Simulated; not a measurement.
# CsAuBr₃ seen along its three axes

CsAuBr₃, tetragonal, space group I4/mmm (No. 139); a = 7.490 Å and c = 10.935 Å. This is the relaxed structure, by LDA.

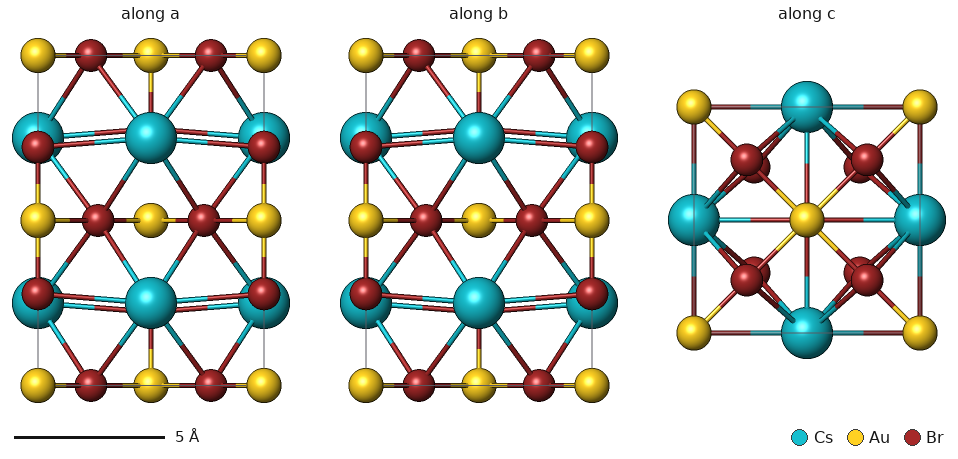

Down c the outline of the cell is a square, 7.49 Å on a side. The other two views show the cell's height c = 10.93 Å.

Atoms that lie behind one another merge in such a view: the 45 balls drawn show at 27 places down a, 27 places down b and 17 places down c.

Measured cost: 34 s on 8 threads of Arm Neoverse V2, shared host (cell relaxation, LDA, CsAuBr3, 10 atoms, k-mesh 6×6×6, cutoff 420 eV).
